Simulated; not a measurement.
# LiH: phonon dispersion

LiH, cubic, space group Fm3̄m (No. 225); a = 3.909 Å. The plot shows phonons computed with LDA from displaced atoms in supercells that cover an 8 × 8 × 8 mesh of wavevectors (a plane-wave cutoff of 420 eV and 8 × 8 × 8 k-points for the unit cell), at the computed lattice constants. The density of states beside it is slightly smoothed.

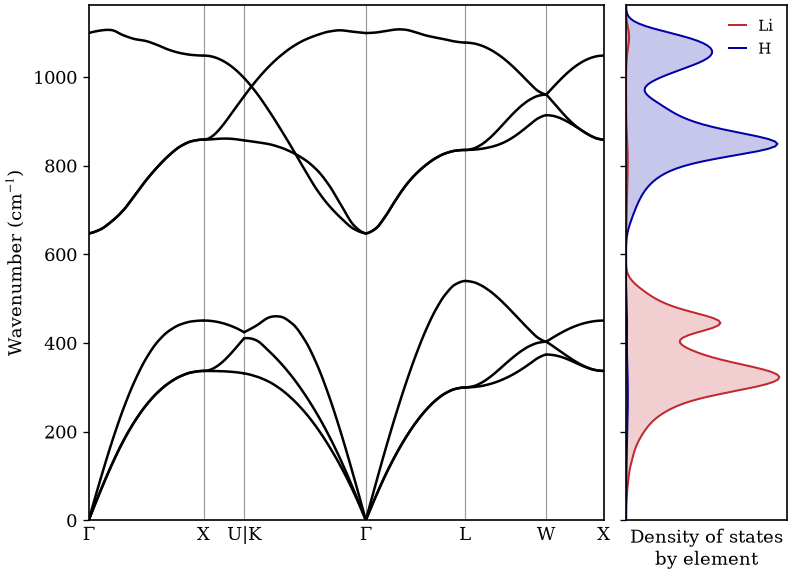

## Read from the plot

1. How many atoms does the primitive cell hold, judging by the number of branches?
2. What is the widest gap in the spectrum on these lines?
3. What is the highest frequency on the path, in cm⁻¹ and in THz?
4. Which of the acoustic branches coincide along a line from Γ?

## Answers

1. Two: there are 6 branches, three for each atom.
2. It runs from 540 to 647 cm⁻¹, with three branches below it.
3. 1107 cm⁻¹, which is 33.18 THz.
4. Along Γ–X, for example, the two lowest branches coincide: they are the transverse acoustic pair, which reaches 337 cm⁻¹ at X.

Li has most of the kinetic energy under the gap (nearly 100 %), H over it (nearly 100 %). Close to Γ the long-range electric field of the longitudinal optical vibrations matters: towards X the highest mode starts at 1099 cm⁻¹, while without that field no zone-centre mode would lie above 647 cm⁻¹.

Run time: 11 min on 8 threads of Arm Neoverse V1, shared host (finite-displacement phonons and thermal conductivity, LDA, LiH, 2 atoms in the unit cell, k-mesh 8×8×8, cutoff 420 eV, q-mesh 8×8×8, third-order supercell 4×4×4, dense mesh 27×27×27).
